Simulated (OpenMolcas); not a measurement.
## Mn²⁺: multiconfigurational calculation

- system: Mn²⁺, among 6 point charges of −1.2 e at 1.77 Å, trigonal antiprism (D3d), axial distortion 1.16, whose field is part of the energies.
- method: state-averaged SS-CASPT2, IPEA shift 0.25, imaginary shift 0.1 hartree, closed shells 3s 3p correlated, active space 5 electrons in the shell 3d, basis ANO-RCC-VDZP, DKH2 scalar Hamiltonian, spin-orbit coupling by RASSI with atomic mean-field integrals (OpenMolcas)

## The input
```
&GATEWAY
Coord
1

Mn 0.0 0.0 0.0
Basis=ANO-RCC-VDZP
Group=XYZ
NoMove
AngMom=0.0 0.0 0.0
AMFI
XField
3 Angstrom 0
0.000000 1.583942 0.789955 -1.200000
1.371734 -0.791971 0.789955 -1.200000
1.371734 0.791971 -0.789955 -1.200000
&SEWARD
&RASSCF
FileOrb=start.orb
Symmetry=1
Spin=6
nActEl=5 0 0
Inactive=3 6
Ras2=5 0
CIRoot=1 1 1
SDav=1
CIMx=300
Iter=120 100
PrWF=0.3
OrbListing=Nothing
MaxOrb=0
>>> COPY $Project.JobIph JOB001
&RASSCF
FileOrb=start.orb
Symmetry=1
Spin=4
nActEl=5 0 0
Inactive=3 6
Ras2=5 0
CIRoot=24 24 1
SDav=24
CIMx=300
Iter=120 100
PrWF=0.3
OrbListing=Nothing
MaxOrb=0
>>> COPY $Project.JobIph JOB002
&RASSCF
FileOrb=start.orb
Symmetry=1
Spin=2
nActEl=5 0 0
Inactive=3 6
Ras2=5 0
CIRoot=75 75 1
SDav=75
CIMx=300
Iter=120 100
PrWF=0.3
OrbListing=Nothing
MaxOrb=0
>>> COPY $Project.JobIph JOB003
&RASSI
NrOfJobIphs=3 1 24 75
1
1 2 3 4 5 6 7 8 9 10 11 12 13 14 15 16 17 18 19 20 21 22 23 24
1 2 3 4 5 6 7 8 9 10 11 12 13 14 15 16 17 18 19 20 21 22 23 24 25 26 27
28 29 30 31 32 33 34 35 36 37 38 39 40 41 42 43 44 45 46 47 48 49 50 51
52 53 54 55 56 57 58 59 60 61 62 63 64 65 66 67 68 69 70 71 72 73 74 75
IphNames
JOB001
JOB002
JOB003
EJob
SpinOrbit
DIPRint=1.0
SOCoupling=1000.0
Subsets=2
Property=9
'ANGMOM' 1 'ANGMOM' 2 'ANGMOM' 3 'MLTPL  1' 1 'MLTPL  1' 2 'MLTPL  1' 3
'AMFI' 1 'AMFI' 2 'AMFI' 3
SOProperty=3
'ANGMOM' 1 'ANGMOM' 2 'ANGMOM' 3
>>> COPY JOB001 $Project.JobIph
&CASPT2
Multistate=1 1
Frozen=2 3
IPEA=0.25
Imaginary=0.1
MaxIter=60
WThr=0.0 0.3 0.05
PrWF=0.5
NoMix
>>> COPY JOB002 $Project.JobIph
&CASPT2
Multistate=24 1 2 3 4 5 6 7 8 9 10 11 12 13 14 15 16 17 18 19 20 21 22
23 24
NoMult
Frozen=2 3
IPEA=0.25
Imaginary=0.1
MaxIter=60
WThr=0.0 0.3 0.05
PrWF=0.5
NoMix
>>> COPY JOB003 $Project.JobIph
&CASPT2
Multistate=75 1 2 3 4 5 6 7 8 9 10 11 12 13 14 15 16 17 18 19 20 21 22
23 24 25 26 27 28 29 30 31 32 33 34 35 36 37 38 39 40 41 42 43 44 45 46
47 48 49 50 51 52 53 54 55 56 57 58 59 60 61 62 63 64 65 66 67 68 69 70
71 72 73 74 75
NoMult
Frozen=2 3
IPEA=0.25
Imaginary=0.1
MaxIter=60
WThr=0.0 0.3 0.05
PrWF=0.5
NoMix
```

The file start.orb holds starting orbitals from an earlier step. A driver script formed the levels outside the program, from RASSI's spin-orbit matrix and the CASPT2 energies (for multi-state variants, the effective Hamiltonian), averaged over the components of each term or state. The log and the time are those of the CASPT2 step.

Hardware: 1 thread of Intel Xeon (Granite Rapids), 64 GiB of memory available, shared host.

Launched with:
```bash
OMP_NUM_THREADS=1 MOLCAS_MEM=1689 MOLCAS_PROJECT=a pymolcas a.inp > a.log  # once for each step of the input, in one work folder
```

## Log (extracts)
```
--- CASPT2 ---
Orbital specifications:
      -----------------------

      Symmetry species                           1   2
                                                ag  au
      Frozen orbitals                            2   3
      Inactive orbitals                          1   3
      Active orbitals                            5   0
      Secondary orbitals                         7  13
      Deleted orbitals                           0   0
      Number of basis functions                 15  19
Type of calculation                        SS-CASPT2
      Fock operator                              state-specific
      IPEA shift                                 0.25
      Real shift                                 0.00
      Imaginary shift                            0.10
      The input orbitals will be transformed to quasi-canonical
Reference energy:       -1160.9269421720
      E2 (Non-variational):      -0.3123581588
      Shift correction:           0.0000732067
      E2 (Variational):          -0.3122849521
      Total energy:           -1161.2392271241
      Residual norm:              0.0000009483
      Reference weight:           0.94326
      Contributions to the CASPT2 correlation energy
      Active & Virtual Only:         -0.0705595021
      One Inactive Excited:          -0.1523258864
      Two Inactive Excited:          -0.0894727703
::    CASPT2 Root  1     Total energy:  -1161.23922712
--- CASPT2 ---
Orbital specifications:
      -----------------------

      Symmetry species                           1   2
                                                ag  au
      Frozen orbitals                            2   3
      Inactive orbitals                          1   3
      Active orbitals                            5   0
      Secondary orbitals                         7  13
      Deleted orbitals                           0   0
      Number of basis functions                 15  19
Type of calculation                        SS-CASPT2
      Fock operator                              state-specific
      IPEA shift                                 0.25
      Real shift                                 0.00
      Imaginary shift                            0.10
      The input orbitals will be transformed to quasi-canonical
Reference energy:       -1160.8112087329
      E2 (Non-variational):      -0.3401935797
      Shift correction:          -0.0003467417
      E2 (Variational):          -0.3405403214
      Total energy:           -1161.1517490543
      Residual norm:              0.0000001085
      Reference weight:           0.92997
      Contributions to the CASPT2 correlation energy
      Active & Virtual Only:         -0.0893677166
      One Inactive Excited:          -0.1562766952
      Two Inactive Excited:          -0.0945491679
Reference energy:       -1160.8112087325
      E2 (Non-variational):      -0.3402348816
      Shift correction:          -0.0003665662
      E2 (Variational):          -0.3406014477
      Total energy:           -1161.1518101803
      Residual norm:              0.0000000991
      Reference weight:           0.92972
      Contributions to the CASPT2 correlation energy
      Active & Virtual Only:         -0.0894596145
      One Inactive Excited:          -0.1562230781
      Two Inactive Excited:          -0.0945521889
::    CASPT2 Root  1     Total energy:  -1161.15174905
::    CASPT2 Root  2     Total energy:  -1161.15181018
::    CASPT2 Root  3     Total energy:  -1161.13512694
::    CASPT2 Root  4     Total energy:  -1161.13151163
::    CASPT2 Root  5     Total energy:  -1161.13188960
::    CASPT2 Root  6     Total energy:  -1161.12405119
::    CASPT2 Root  7     Total energy:  -1161.12845281
::    CASPT2 Root  8     Total energy:  -1161.12867121
::    CASPT2 Root  9     Total energy:  -1161.11767604
::    CASPT2 Root 10     Total energy:  -1161.10609366
::    CASPT2 Root 11     Total energy:  -1161.10641089
::    CASPT2 Root 12     Total energy:  -1161.09767230
::    CASPT2 Root 13     Total energy:  -1161.09752782
::    CASPT2 Root 14     Total energy:  -1161.09518020
::    CASPT2 Root 15     Total energy:  -1161.07419313
::    CASPT2 Root 16     Total energy:  -1161.06082486
::    CASPT2 Root 17     Total energy:  -1161.06080573
::    CASPT2 Root 18     Total energy:  -1161.03295289
::    CASPT2 Root 19     Total energy:  -1161.01681483
::    CASPT2 Root 20     Total energy:  -1161.01665737
::    CASPT2 Root 21     Total energy:  -1161.01290665
::    CASPT2 Root 22     Total energy:  -1161.00551899
::    CASPT2 Root 23     Total energy:  -1160.98494692
::    CASPT2 Root 24     Total energy:  -1160.98490241
--- CASPT2 ---
Orbital specifications:
      -----------------------

      Symmetry species                           1   2
                                                ag  au
      Frozen orbitals                            2   3
      Inactive orbitals                          1   3
      Active orbitals                            5   0
      Secondary orbitals                         7  13
      Deleted orbitals                           0   0
      Number of basis functions                 15  19
Type of calculation                        SS-CASPT2
      Fock operator                              state-specific
      IPEA shift                                 0.25
      Real shift                                 0.00
      Imaginary shift                            0.10
      The input orbitals will be transformed to quasi-canonical
Reference energy:       -1160.7550455973
      E2 (Non-variational):      -0.3481919837
      Shift correction:          -0.0009251638
      E2 (Variational):          -0.3491171475
      Total energy:           -1161.1041627447
      Residual norm:              0.0000002360
      Reference weight:           0.92264
      Contributions to the CASPT2 correlation energy
      Active & Virtual Only:         -0.0956835838
      One Inactive Excited:          -0.1588632070
      Two Inactive Excited:          -0.0936451928
Reference energy:       -1160.7550455970
      E2 (Non-variational):      -0.3481489635
      Shift correction:          -0.0009219589
      E2 (Variational):          -0.3490709224
      Total energy:           -1161.1041165194
      Residual norm:              0.0000001807
      Reference weight:           0.92278
      Contributions to the CASPT2 correlation energy
      Active & Virtual Only:         -0.0956436662
      One Inactive Excited:          -0.1588630841
      Two Inactive Excited:          -0.0936422132
::    CASPT2 Root  1     Total energy:  -1161.10416274
::    CASPT2 Root  2     Total energy:  -1161.10411652
::    CASPT2 Root  3     Total energy:  -1161.08593015
::    CASPT2 Root  4     Total energy:  -1161.09181352
::    CASPT2 Root  5     Total energy:  -1161.09179927
::    CASPT2 Root  6     Total energy:  -1161.08849129
::    CASPT2 Root  7     Total energy:  -1161.08183578
::    CASPT2 Root  8     Total energy:  -1161.08282078
::    CASPT2 Root  9     Total energy:  -1161.07242700
::    CASPT2 Root 10     Total energy:  -1161.08678744
::    CASPT2 Root 11     Total energy:  -1161.07159800
::    CASPT2 Root 12     Total energy:  -1161.07171193
::    CASPT2 Root 13     Total energy:  -1161.06222286
::    CASPT2 Root 14     Total energy:  -1161.06410338
::    CASPT2 Root 15     Total energy:  -1161.06434941
::    CASPT2 Root 16     Total energy:  -1161.05970802
::    CASPT2 Root 17     Total energy:  -1161.07085692
::    CASPT2 Root 18     Total energy:  -1161.07071632
::    CASPT2 Root 19     Total energy:  -1161.07202864
::    CASPT2 Root 20     Total energy:  -1161.05418353
::    CASPT2 Root 21     Total energy:  -1161.05343974
::    CASPT2 Root 22     Total energy:  -1161.05313329
::    CASPT2 Root 23     Total energy:  -1161.05526408
::    CASPT2 Root 24     Total energy:  -1161.05170840
::    CASPT2 Root 25     Total energy:  -1161.05047877
::    CASPT2 Root 26     Total energy:  -1161.03306060
::    CASPT2 Root 27     Total energy:  -1161.03306882
::    CASPT2 Root 28     Total energy:  -1161.03413190
::    CASPT2 Root 29     Total energy:  -1161.03425763
::    CASPT2 Root 30     Total energy:  -1161.02102917
```

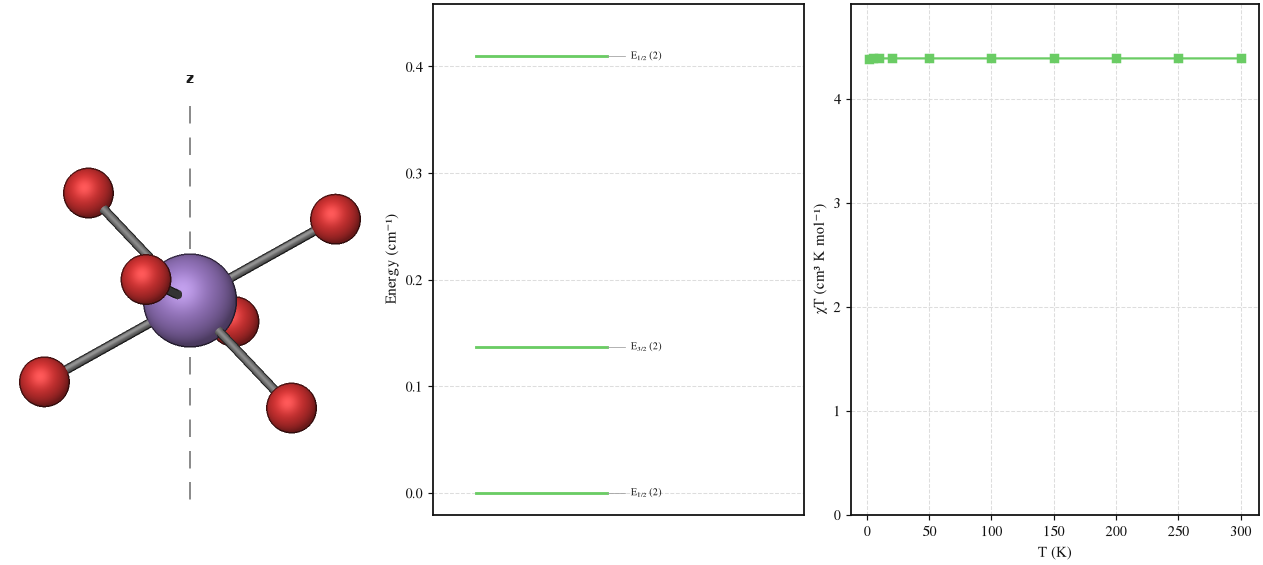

Figure 1. Mn²⁺ (3d⁵) among 6 point charges of −1.2 e at 1.77 Å, arranged as: trigonal antiprism (D3d), axial distortion 1.16, with its levels and susceptibility. Labels give the representation in O, Td, D4 or D3 as the site allows (double group for half-integer spin) where it could be assigned and, in brackets, the degeneracy; spin-free states, where drawn, share the zero of the spin-orbit levels. Powder susceptibility by Van Vleck's formula. The ground level is E₁/₂, a Kramers doublet, 100 % from states of spin multiplicity 6. Its principal g values are 2.00, 6.01 and 6.01, easy-plane. The next level lies at 0.14 cm⁻¹ (E₃/₂). χT is 4.38 cm³ K mol⁻¹ at 2 K and 4.39 at 300 K, an effective moment of 5.92 μB.

## Results in brief

```tsv
quantity	value
outcome	converged; degenerate states are split by up to 270 cm⁻¹
energy of the lowest spin-free term	−1161.23923 hartree
energy of the lowest spin-orbit level	−1161.23931 hartree
CASPT2 correlation energy	−0.3123 hartree
largest spread among components of a term	269.9 cm⁻¹
lowest reference weight	0.905
wall time	4.7 s
```

## Remarks

The components of ²E, which symmetry makes degenerate, are split by 270 cm⁻¹ in CASPT2, and those of 14 more by over 50 cm⁻¹. This is an artefact; the levels of such states rest on averages and are uncertain by about as much. Limits: point charges lack covalency, field too small at true ligand charges; small active space favours high spin, ground spin may be wrong.
